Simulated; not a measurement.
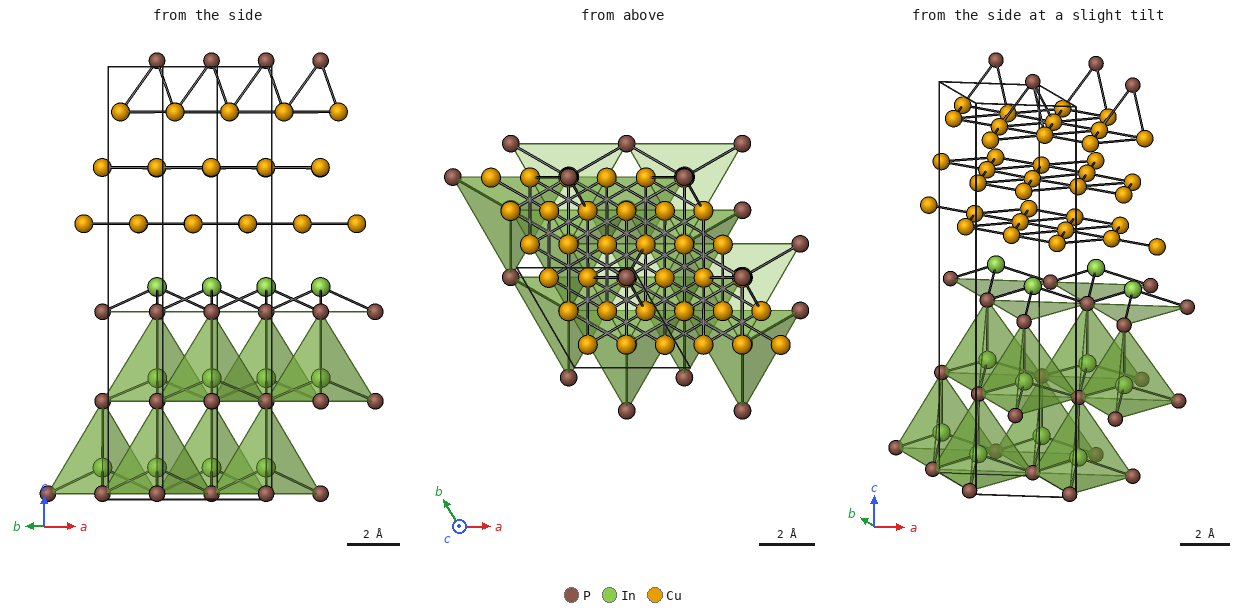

A polyhedral picture of a periodic stack of two materials, seen from the side, from above and from the side at a slight tilt; the box is the simulation cell in a reduced setting, and 2×2 cells are drawn in the plane (a layer on the cell's face shows at both ends).

What does the stack consist of?

InP (1 1 1) (F-43m, 6 atoms) and Cu (1 1 1) (Fm-3m, 9 atoms).

Give the in-plane cell and the period of the stack.

The in-plane vectors are 4.21 and 4.21 Å long, those of InP, to which Cu is strained; the stack repeats after 16.7 Å.

The atoms and the stacking vector were relaxed with the program, DFT PBE, scalar-relativistic, plane waves, PAW, the in-plane cell held. The two parents, named as they started, are listed structures, not always the stable forms, and thin layers can change their stacking on relaxation.

Run time: the PBE cell relaxation behind this (15 atoms in its input) took 32 min on 4 threads of Arm Neoverse N1, with a peak memory of 2.6 GiB. The host was shared, so the time is rough. The program was a development build.
